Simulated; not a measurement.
# Which axis? Three views of BeH₂

BeH₂, orthorhombic, space group Ibam (No. 72), a = 4.144 Å, b = 8.969 Å and c = 7.644 Å. Cell and atoms were relaxed with PBE.

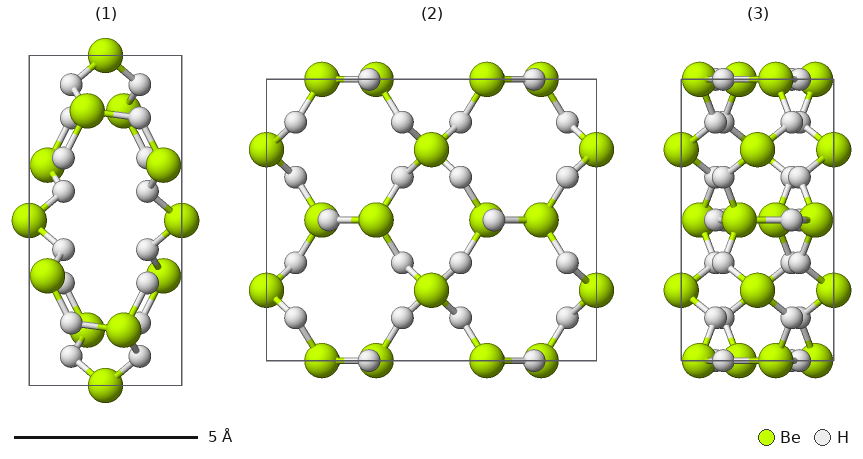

**Panel (1) looks down which axis?** Down c: its outline is spanned by a and b (4.14 by 8.97 Å), which the scale bar confirms.

**Panel (2) looks down which axis?** Down a: its outline is spanned by b and c (8.97 by 7.64 Å), which the scale bar confirms.

**Panel (3) looks down which axis?** Down b: its outline is spanned by a and c (4.14 by 7.64 Å), which the scale bar confirms.

Atoms that lie behind one another merge in such a view: the 48 balls drawn show at 46 places down a, 46 places down b and 28 places down c.

Whether BeH₂ takes this structure at room conditions isn't tested here.

The run (cell relaxation, PBE, BeH2, 18 atoms, k-mesh 7×7×7, cutoff 420 eV) took 27 s on 1 thread of Intel Xeon Platinum 8488C (Sapphire Rapids), shared host.
